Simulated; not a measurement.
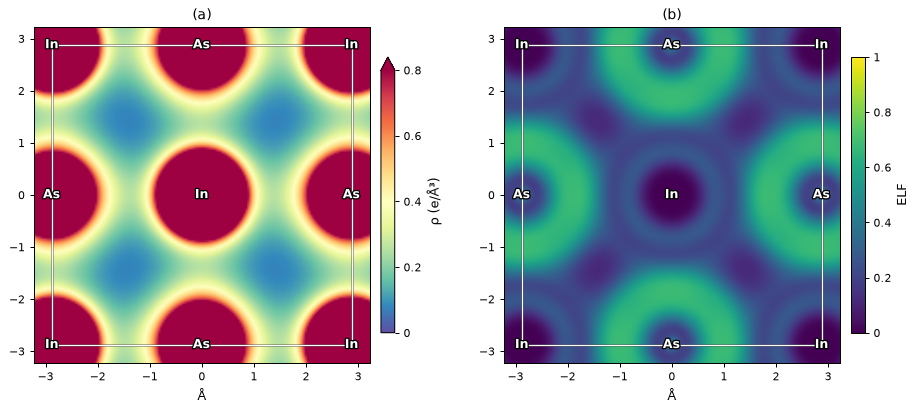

Figure. InAs. (a) valence pseudo-density; (b) electron localisation function on the (100) plane of the conventional cell.

Space group Fm-3m; a structure from a database of computed crystals, not necessarily the ambient phase.

Method: Kohn-Sham DFT of a periodic cell, PBE, built-in PAW.

In a PAW calculation such maps are meaningful between the atoms, not at the nuclei.

Q: Interpret the plot.

A:
- Atoms in the plane: In and As.
- In–As (2.88 Å): ρ at the midpoint is about 0.26 e/Å³; the ELF is about 0.45 at the midpoint and 0.20 at its lowest between the atoms.
- Between the atoms the lowest density in this plane is 0.08 e/Å³.

Cost: the PBE single point behind this (2 atoms in its input) took 0.41 s (wall time) on 2 threads of AMD EPYC 9R45 (Zen 5), with a peak memory of 0.39 GiB. The host was shared with other jobs. The program was a development build.
